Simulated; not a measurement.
# BGeO+ (triplet): one geometry, many settings

What do other methods and options give for BGeO+ (triplet) at this geometry, and how long do they take?

The runs use an electronic-structure code, Gaussian basis; the settings change from run to run.

18 further runs of the same task are left out: 4 that didn't finish, 14 set aside as unsound or not needed.

## Step 1: The geometry

The geometry is a PBE0/def2-TZVP stationary point (not a proven minimum) of the parent state, kept for this charge and spin. No spin-orbit coupling is included. The filled d shell of Ge may be among the frozen orbitals whatever the setting's name suggests; the logs give the count.

3 atoms, charge 1, spin multiplicity 3.

Atoms are counted from 1 here; the program's logs count them from 0.

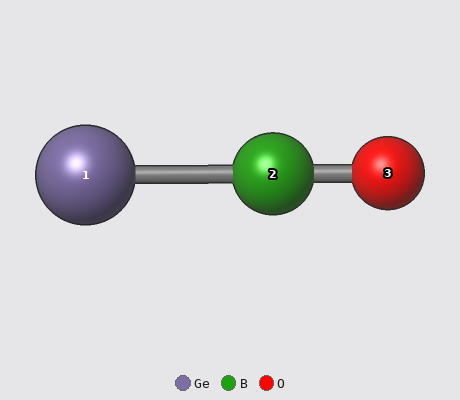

The geometry (germanium purple, boron green, oxygen red); atoms are numbered from 1 in the order of the file.

As a file:

```xyz
3
charge 1, multiplicity 3
Ge    0.00000    0.00000    1.71910
B     0.00000    0.00000   -0.25550
O     0.00000    0.00000   -1.46360
```

## Step 2: BCCD/cc-pVDZ

File in.yaml:

```yaml
crystal:
  periodic: [false, false, false]
  atoms:
    - {symbol: Ge, position_ang: [0.000000, 0.000000, 1.719100]}
    - {symbol: B, position_ang: [0.000000, 0.000000, -0.255500]}
    - {symbol: O, position_ang: [0.000000, 0.000000, -1.463600]}
basis:
  gaussian: {orbitals: cc-pVDZ, point_charges: [{charge: 1.00, position_ang: [3.087, -0.455, -0.805]}]}
total_charge: 1
magnetization: {spin_polarized: true, initial_magnetization: 2}
hamiltonian: {xc: {name: r2SCAN}}
correlation: {method: bccd, electrons: valence, diis_vectors: 1}
```

Started as:

```sh
dft run in.yaml --threads 1 --pin off --events-out ev --progress --plain --max-ram 2393MiB
```

The log of the run:

```text
Functional definition: r2SCAN
  name "r2SCAN"
  cite "Furness, Kaplan, Ning, Perdew & Sun, J. Phys. Chem. Lett. 11, 8208 (2020) doi:10.1021/acs.jpclett.0c02405"
  cite "Furness, Kaplan, Ning, Perdew & Sun, J. Phys. Chem. Lett. 11, 9248 (2020) doi:10.1021/acs.jpclett.0c03077"
  parent r2scan
  parameter k0 = 0.174
  parameter k1 = 0.065
  parameter a1 = 4.9479
  exchange = r2scan_x(k0 = k0, k1 = k1, a1 = a1)
  correlation = r2scan_c
589 factors; integrals over basis functions are off by at most 9.3e-4 eV
mean field evaluation 1: about -59195.7905 eV, gradient 7.4e1 eV
mean field evaluation 2: about -59195.7875 eV, gradient 7.4e1 eV
mean field evaluation 4: about -59216.1816 eV, gradient 3.1e1 eV
mean field evaluation 8: about -59224.5061 eV, gradient 2.0e0 eV
mean field evaluation 16: about -59224.5192 eV, gradient 2.5e-3 eV
mean field evaluation 32: about -59224.3923 eV, gradient 2.0e0 eV
mean field evaluation 64: about -59146.5107 eV, gradient 4.6e1 eV
mean field -59224.51923017 eV, -2176.4609378879 hartree, gradient 6.4e-6 eV, S^2 2.010207; 4 other end points of the search recorded, 0 dependent functions left out
11 core orbitals not correlated: weight in the atoms' cores, before any rotation towards them, 1.000 or more for the frozen orbitals, at most 0.000 for the correlated occupied ones
reference -59167.96507566 eV, -2174.3826110433 hartree; 12, 10 occupied and 32, 34 virtual orbitals, 589 factors
second order -9.50000484 eV of doubles, -0.62539690 eV of singles
cycle   1  -8.81143949 eV  change     1.3e0 eV  update   1.9e-1
cycle   2  -9.44788621 eV  change   -6.4e-1 eV  update   1.4e-1
cycle   3  -9.58490743 eV  change   -1.4e-1 eV  update   2.5e-2
cycle   4  -9.59029921 eV  change   -5.4e-3 eV  update   1.0e-2
cycle   5  -9.62248171 eV  change   -3.2e-2 eV  update   5.8e-3
cycle   6  -9.61408139 eV  change    8.4e-3 eV  update   3.0e-3
cycle   7  -9.62021208 eV  change   -6.1e-3 eV  update   2.1e-3
cycle   8  -9.61667486 eV  change    3.5e-3 eV  update   1.4e-3
cycle   9  -9.61878023 eV  change   -2.1e-3 eV  update   1.2e-3
cycle  10  -9.61784400 eV  change    9.4e-4 eV  update   8.3e-4
cycle  11  -9.61862160 eV  change   -7.8e-4 eV  update   7.4e-4
cycle  12  -9.61809250 eV  change    5.3e-4 eV  update   5.3e-4
cycle  13  -9.61855251 eV  change   -4.6e-4 eV  update   4.7e-4
cycle  14  -9.61823423 eV  change    3.2e-4 eV  update   3.4e-4
cycle  15  -9.61849356 eV  change   -2.6e-4 eV  update   3.0e-4
cycle  16  -9.61828588 eV  change    2.1e-4 eV  update   2.2e-4
cycle  17  -9.61845793 eV  change   -1.7e-4 eV  update   1.9e-4
cycle  18  -9.61832379 eV  change    1.3e-4 eV  update   1.4e-4
cycle  19  -9.61842705 eV  change   -1.0e-4 eV  update   1.2e-4
cycle  20  -9.61833936 eV  change    8.8e-5 eV  update   9.4e-5
cycle  21  -9.61840991 eV  change   -7.1e-5 eV  update   8.1e-5
cycle  22  -9.61835173 eV  change    5.8e-5 eV  update   6.2e-5
cycle  23  -9.61839509 eV  change   -4.3e-5 eV  update   5.3e-5
cycle  24  -9.61835741 eV  change    3.8e-5 eV  update   4.1e-5
cycle  25  -9.61838742 eV  change   -3.0e-5 eV  update   3.5e-5
cycle  26  -9.61836188 eV  change    2.6e-5 eV  update   2.7e-5
Total energy: -59177.58343753 eV, -2174.7360793227 hartree
```

Run time: 17 s. Hardware: 1 thread of Arm Neoverse V1, shared host.

From the report: ⟨S²⟩ of the determinant 2.010 (pure triplet: 2.00); correlation -9.6184 eV; largest double amplitude 0.06.

## Step 3: MRCISD+Q(2,3)/STO-3G

File in.yaml:

```yaml
crystal:
  periodic: [false, false, false]
  atoms:
    - {symbol: Ge, position_ang: [0.000000, 0.000000, 1.719100]}
    - {symbol: B, position_ang: [0.000000, 0.000000, -0.255500]}
    - {symbol: O, position_ang: [0.000000, 0.000000, -1.463600]}
basis:
  gaussian: {orbitals: STO-3G}
total_charge: 1
magnetization: {spin_polarized: false, initial_magnetization: 2}
correlation: {method: fic_mrcisd_q, electrons: valence, active_space: {window: {electrons: 2, orbitals: 3}, states: [{multiplicity: 3, weights: [1, 1]}]}}
scf: {lower_state_search: off}
```

Same command.

The log of the run:

```text
Functional definition: HF
  name "HF"
  cite "Fock, Z. Phys. 61, 126 (1930) doi:10.1007/BF01340294"
  parent pbe
  exchange = exact_x
  correlation = 0
these checks for a lower state are left out or cut short: stability, starts, cluster_reference, orbital_swaps, neighbouring_geometries, increment
383 factors; integrals over basis functions are off by at most 5.0e-8 eV
mean field evaluation 1: about -58484.5579 eV, gradient 4.6e1 eV
mean field evaluation 2: about -58484.5849 eV, gradient 4.6e1 eV
mean field evaluation 4: about -58495.3256 eV, gradient 1.3e1 eV
mean field evaluation 8: about -58496.4670 eV, gradient 6.1e-2 eV
mean field -58496.45777464 eV, -2149.7051728949 hartree, gradient 1.8e-6 eV, S^2 2.000000; 0 other end points of the search recorded, 0 dependent functions left out
reference -58496.45777464 eV, -2149.7051728949 hartree; 23, 21 occupied and 5, 7 virtual orbitals, 383 factors
state -58496.44683711 eV, -2149.7047709479 hartree
state -58496.44683711 eV, -2149.7047709479 hartree
contracted CI cycle   1: correlation 0.00000000 eV, 0.0000000000 hartree, residual 1.44e1 eV
contracted CI cycle   2: correlation -3.66466677 eV, -0.1346740199 hartree, residual 3.25e0 eV
contracted CI cycle   3: correlation -3.98417980 eV, -0.1464159073 hartree, residual 1.30e0 eV
contracted CI cycle   4: correlation -4.03854508 eV, -0.1484137944 hartree, residual 4.34e-1 eV
contracted CI cycle   5: correlation -4.04337132 eV, -0.1485911554 hartree, residual 1.87e-1 eV
contracted CI cycle   6: correlation -4.04423305 eV, -0.1486228233 hartree, residual 5.49e-2 eV
contracted CI cycle   7: correlation -4.04431545 eV, -0.1486258514 hartree, residual 2.20e-2 eV
contracted CI cycle   8: correlation -4.04432788 eV, -0.1486263083 hartree, residual 1.03e-2 eV
contracted CI cycle   9: correlation -4.04433137 eV, -0.1486264364 hartree, residual 4.03e-3 eV
contracted CI cycle  10: correlation -4.04433180 eV, -0.1486264521 hartree, residual 1.48e-3 eV
contracted CI cycle  11: correlation -4.04433184 eV, -0.1486264537 hartree, residual 6.99e-4 eV
contracted CI cycle   1: correlation 0.00000000 eV, 0.0000000000 hartree, residual 1.44e1 eV
contracted CI cycle   2: correlation -3.66466677 eV, -0.1346740199 hartree, residual 3.25e0 eV
contracted CI cycle   3: correlation -3.98417981 eV, -0.1464159073 hartree, residual 1.30e0 eV
contracted CI cycle   4: correlation -4.03854508 eV, -0.1484137944 hartree, residual 4.34e-1 eV
contracted CI cycle   5: correlation -4.04337132 eV, -0.1485911554 hartree, residual 1.87e-1 eV
contracted CI cycle   6: correlation -4.04423305 eV, -0.1486228233 hartree, residual 5.49e-2 eV
contracted CI cycle   7: correlation -4.04431545 eV, -0.1486258515 hartree, residual 2.20e-2 eV
contracted CI cycle   8: correlation -4.04432788 eV, -0.1486263083 hartree, residual 1.03e-2 eV
contracted CI cycle   9: correlation -4.04433137 eV, -0.1486264365 hartree, residual 4.03e-3 eV
contracted CI cycle  10: correlation -4.04433180 eV, -0.1486264521 hartree, residual 1.48e-3 eV
contracted CI cycle  11: correlation -4.04433184 eV, -0.1486264538 hartree, residual 6.99e-4 eV
state -58496.44683711 eV, -2149.7047709479 hartree; corrected -58500.93710916 eV, -2149.8697854024 hartree
state -58496.44683711 eV, -2149.7047709479 hartree; corrected -58500.93710916 eV, -2149.8697854024 hartree
Total energy: -58500.93710916 eV, -2149.8697854024 hartree
Checks for a lower state left out: stability, starts, cluster_reference, orbital_swaps, neighbouring_geometries, increment
```

Run time: 0.81 s. Hardware: 1 thread of Arm Neoverse V1, shared host.

From the report: 2 determinants; active occupations (of the averaged states) 1.00, 0.50, 0.50.

## Step 4: CCSD(T) on ROHF/cc-pVDZ

File in.yaml:

```yaml
crystal:
  periodic: [false, false, false]
  atoms:
    - {symbol: Ge, position_ang: [0.000000, 0.000000, 1.719100]}
    - {symbol: B, position_ang: [0.000000, 0.000000, -0.255500]}
    - {symbol: O, position_ang: [0.000000, 0.000000, -1.463600]}
basis:
  gaussian: {orbitals: cc-pVDZ, fitting: {mean_field: def2-universal-jkfit}}
total_charge: 1
magnetization: {spin_polarized: false, initial_magnetization: 2}
correlation: {method: ccsd_t, electrons: valence}
output: {forces: true}
```

Same command.

The log of the run:

```text
Functional definition: HF
  name "HF"
  cite "Fock, Z. Phys. 61, 126 (1930) doi:10.1007/BF01340294"
  parent pbe
  exchange = exact_x
  correlation = 0
418 factors; integrals over basis functions are off by at most 8.9e-2 eV
mean field evaluation 1: about -59157.1376 eV, gradient 7.1e1 eV
mean field evaluation 2: about -59049.7711 eV, gradient 1.5e2 eV
mean field evaluation 4: about -59171.6132 eV, gradient 1.1e1 eV
mean field evaluation 8: about -59172.0711 eV, gradient 1.7e-3 eV
mean field evaluation 16: about -59172.0663 eV, gradient 9.5e-1 eV
mean field evaluation 32: about -59171.2794 eV, gradient 1.6e-6 eV
mean field evaluation 64: about -59167.6635 eV, gradient 3.3e0 eV
mean field evaluation 96: about -59171.1103 eV, gradient 6.4e-2 eV
mean field evaluation 128: about -59171.0583 eV, gradient 2.5e0 eV
mean field evaluation 160: about -59166.2876 eV, gradient 1.6e-3 eV
mean field evaluation 192: about -59165.8731 eV, gradient 1.9e0 eV
mean field evaluation 224: about -59165.7675 eV, gradient 2.8e-4 eV
mean field evaluation 256: about -59171.2794 eV, gradient 1.2e-2 eV
mean field evaluation 288: about -59167.7394 eV, gradient 1.3e0 eV
mean field evaluation 320: about -59166.7268 eV, gradient 1.8e0 eV
mean field evaluation 352: about -59165.8632 eV, gradient 6.4e-4 eV
mean field evaluation 384: about -59164.9719 eV, gradient 2.6e0 eV
mean field evaluation 416: about -59169.1381 eV, gradient 7.1e0 eV
mean field evaluation 448: about -59162.0442 eV, gradient 8.9e0 eV
mean field evaluation 480: about -59172.0414 eV, gradient 1.7e0 eV
mean field evaluation 512: about -59171.2792 eV, gradient 7.6e-2 eV
mean field evaluation 544: about -59167.9699 eV, gradient 4.7e0 eV
mean field evaluation 576: about -59171.2794 eV, gradient 9.3e-7 eV
mean field -59172.07112256 eV, -2174.5335054838 hartree, gradient 1.7e-6 eV, S^2 2.000000; 9 other end points of the search recorded, 0 dependent functions left out
mean field evaluation 608: about -59168.1529 eV, gradient 7.3e0 eV
mean field evaluation 640: about -59171.3492 eV, gradient 1.5e0 eV
mean field evaluation 672: about -59165.9602 eV, gradient 2.7e0 eV
determinant -59172.07112256 eV, -2174.5335054838 hartree, with singles and doubles -59181.04992183 eV, -2174.8634702707 hartree
determinant -59171.27935485 eV, -2174.5044085570 hartree, with singles and doubles -59179.28916222 eV, -2174.7987635488 hartree
determinant -59171.11041208 eV, -2174.4982000249 hartree, with singles and doubles -59179.09905494 eV, -2174.7917772351 hartree
11 core orbitals not correlated: weight in the atoms' cores, before any rotation towards them, 1.000 or more for the frozen orbitals, at most 0.000 for the correlated occupied ones
reference -59172.07112256 eV, -2174.5335054838 hartree; 12, 10 occupied and 32, 34 virtual orbitals, 418 factors
second order -8.62336930 eV of doubles, -0.05806068 eV of singles
cycle   1  -8.98352954 eV  change   -4.7e-3 eV  update   3.2e-3
cycle   2  -8.98156569 eV  change    2.0e-3 eV  update   2.4e-3
cycle   3  -8.98294161 eV  change   -1.4e-3 eV  update   1.3e-3
cycle   4  -8.98462661 eV  change   -1.7e-3 eV  update   5.2e-4
cycle   5  -8.98572592 eV  change   -1.1e-3 eV  update   2.3e-4
cycle   6  -8.98562497 eV  change    1.0e-4 eV  update   1.0e-4
cycle   7  -8.98561700 eV  change    8.0e-6 eV  update   5.8e-5
cycle   8  -8.98558221 eV  change    3.5e-5 eV  update   2.0e-5
cycle   9  -8.98556159 eV  change    2.1e-5 eV  update   1.0e-5
cycle  10  -8.98555992 eV  change    1.7e-6 eV  update   2.8e-6
cycle  11  -8.98556031 eV  change   -3.8e-7 eV  update   1.6e-6
perturbative correction -0.40638995 eV, -0.0149345553 hartree
the calculation of the forces begins
Total energy: -59181.46307282 eV, -2174.8786532897 hartree
Atom 0 at     0.000000     0.000000     1.719100 Å, force    -0.000000     0.000000     1.440027 eV/Å
Atom 1 at     0.000000     0.000000    -0.255500 Å, force     0.000000     0.000000    -0.829757 eV/Å
Atom 2 at     0.000000     0.000000    -1.463600 Å, force    -0.000000    -0.000000    -0.610270 eV/Å
Dipole moment:     0.000000    -0.000000     0.844792 e Å
```

It took 28 s on 1 thread of Arm Neoverse V1, shared host.

From the report: correlation -9.3920 eV; T1 0.028; largest double amplitude 0.07.

## Step 5: CCSD on UHF/cc-pVDZ

File in.yaml:

```yaml
crystal:
  periodic: [false, false, false]
  atoms:
    - {symbol: Ge, position_ang: [0.000000, 0.000000, 1.719100]}
    - {symbol: B, position_ang: [0.000000, 0.000000, -0.255500]}
    - {symbol: O, position_ang: [0.000000, 0.000000, -1.463600]}
basis:
  gaussian: {orbitals: cc-pVDZ}
total_charge: 1
magnetization: {spin_polarized: true, initial_magnetization: 2}
correlation: {method: ccsd, electrons: outside_noble_gas}
```

The command is unchanged.

The log of the run:

```text
Functional definition: HF
  name "HF"
  cite "Fock, Z. Phys. 61, 126 (1930) doi:10.1007/BF01340294"
  parent pbe
  exchange = exact_x
  correlation = 0
589 factors; integrals over basis functions are off by at most 9.3e-4 eV
mean field evaluation 1: about -59157.2069 eV, gradient 5.3e1 eV
mean field evaluation 2: about -59157.2922 eV, gradient 5.3e1 eV
mean field evaluation 4: about -59170.0538 eV, gradient 1.3e1 eV
mean field evaluation 8: about -59172.1237 eV, gradient 7.2e-1 eV
mean field evaluation 16: about -59172.1866 eV, gradient 9.1e-3 eV
mean field evaluation 32: about -59172.1715 eV, gradient 2.7e-1 eV
mean field evaluation 64: about -59171.4441 eV, gradient 3.3e-1 eV
mean field evaluation 96: about -59171.4485 eV, gradient 3.9e-1 eV
mean field evaluation 128: about -59171.3511 eV, gradient 1.5e0 eV
mean field evaluation 160: about -59172.1832 eV, gradient 2.1e-1 eV
mean field evaluation 192: about -59171.2780 eV, gradient 4.1e-1 eV
mean field evaluation 224: about -59171.2794 eV, gradient 2.0e-3 eV
mean field evaluation 256: about -59162.7637 eV, gradient 1.2e1 eV
mean field evaluation 288: about -59171.5615 eV, gradient 3.0e0 eV
mean field evaluation 320: about -59162.5519 eV, gradient 2.8e1 eV
mean field evaluation 352: about -59166.5271 eV, gradient 1.9e0 eV
mean field evaluation 384: about -59171.2443 eV, gradient 3.1e0 eV
mean field evaluation 416: about -59166.0263 eV, gradient 4.7e-3 eV
mean field evaluation 448: about -59166.4615 eV, gradient 1.3e-1 eV
mean field evaluation 480: about -59169.7506 eV, gradient 1.3e0 eV
mean field evaluation 512: about -59166.8783 eV, gradient 1.7e1 eV
mean field evaluation 544: about -59172.1864 eV, gradient 3.0e-2 eV
mean field evaluation 576: about -59164.6976 eV, gradient 7.4e-2 eV
mean field evaluation 608: about -59164.7738 eV, gradient 2.6e0 eV
mean field evaluation 640: about -59170.8175 eV, gradient 1.2e1 eV
mean field evaluation 672: about -59171.2556 eV, gradient 6.2e-1 eV
mean field evaluation 704: about -59171.2794 eV, gradient 9.3e-4 eV
mean field evaluation 736: about -59169.1614 eV, gradient 6.6e-2 eV
mean field evaluation 768: about -59169.1615 eV, gradient 3.2e-3 eV
mean field evaluation 800: about -59168.9309 eV, gradient 8.4e-3 eV
mean field evaluation 832: about -59168.0412 eV, gradient 5.1e-2 eV
mean field evaluation 864: about -59168.0413 eV, gradient 4.4e-2 eV
mean field evaluation 896: about -59165.5071 eV, gradient 1.3e1 eV
mean field evaluation 928: about -59163.9439 eV, gradient 4.0e0 eV
mean field evaluation 960: about -59166.0322 eV, gradient 2.8e-2 eV
mean field evaluation 992: about -59163.6940 eV, gradient 1.9e1 eV
mean field evaluation 1024: about -59172.1866 eV, gradient 7.0e-3 eV
mean field evaluation 1056: about -59170.6045 eV, gradient 1.2e1 eV
mean field evaluation 1088: about -59171.2785 eV, gradient 3.3e-1 eV
mean field evaluation 1120: about -59168.6036 eV, gradient 6.6e-2 eV
mean field evaluation 1152: about -59167.8155 eV, gradient 1.6e0 eV
mean field evaluation 1184: about -59168.9309 eV, gradient 3.9e-2 eV
mean field evaluation 1216: about -59169.1615 eV, gradient 8.9e-3 eV
mean field evaluation 1248: about -59169.5921 eV, gradient 2.1e0 eV
mean field evaluation 1280: about -59170.0116 eV, gradient 2.6e0 eV
mean field evaluation 1312: about -59169.6539 eV, gradient 2.0e0 eV
mean field evaluation 1344: about -59168.9309 eV, gradient 1.2e-3 eV
mean field -59172.18663172 eV, -2174.5377503669 hartree, gradient 2.8e-6 eV, S^2 2.063417; 17 other end points of the search recorded, 0 dependent functions left out
determinant -59172.18663172 eV, -2174.5377503669 hartree, with singles and doubles -59180.61450125 eV, -2174.8474688595 hartree
determinant -59171.44983088 eV, -2174.5106734358 hartree, with singles and doubles -59178.83707491 eV, -2174.7821496463 hartree
determinant -59171.33191013 eV, -2174.5063399280 hartree, with singles and doubles -59178.73267807 eV, -2174.7783131332 hartree
determinant -59171.27936724 eV, -2174.5044090125 hartree, with singles and doubles -59178.64644605 eV, -2174.7751441650 hartree
determinant -59169.16148971 eV, -2174.4265784487 hartree, with singles and doubles -59176.43211068 eV, -2174.6937688411 hartree
determinant -59168.93089821 eV, -2174.4181043673 hartree, with singles and doubles -59176.35130774 eV, -2174.6907993880 hartree
16 core orbitals not correlated: weight in the atoms' cores, before any rotation towards them, 1.000 or more for the frozen orbitals, at most 0.000 for the correlated occupied ones
reference -59172.18663172 eV, -2174.5377503669 hartree; 7, 5 occupied and 32, 34 virtual orbitals, 589 factors
second order -8.06035317 eV of doubles, -0.00000000 eV of singles
cycle   1  -8.43234982 eV  change   -4.5e-3 eV  update   4.0e-3
cycle   2  -8.43254271 eV  change   -1.9e-4 eV  update   3.2e-3
cycle   3  -8.43464846 eV  change   -2.1e-3 eV  update   2.0e-3
cycle   4  -8.43608777 eV  change   -1.4e-3 eV  update   6.1e-4
cycle   5  -8.43783045 eV  change   -1.7e-3 eV  update   2.8e-4
cycle   6  -8.43776343 eV  change    6.7e-5 eV  update   9.0e-5
cycle   7  -8.43781868 eV  change   -5.5e-5 eV  update   4.6e-5
cycle   8  -8.43779252 eV  change    2.6e-5 eV  update   1.8e-5
cycle   9  -8.43776111 eV  change    3.1e-5 eV  update   1.1e-5
cycle  10  -8.43776116 eV  change   -5.0e-8 eV  update   3.4e-6
WARN: the results are in doubt because among natural orbitals full CI differs from the method by -0.140 eV
Total energy: -59180.62439288 eV, -2174.8478323704 hartree
In doubt: among natural orbitals full CI differs from the method by -0.140 eV
```

Run time: 26 s. Hardware: 1 thread of Arm Neoverse V1, shared host.

From the report: ⟨S²⟩ of the determinant 2.063 (pure triplet: 2.00); correlation -8.4378 eV; T1 0.038; largest double amplitude 0.07. The program marks this result as in doubt; its last lines say why.

(Part 1 of 2 ends here.)
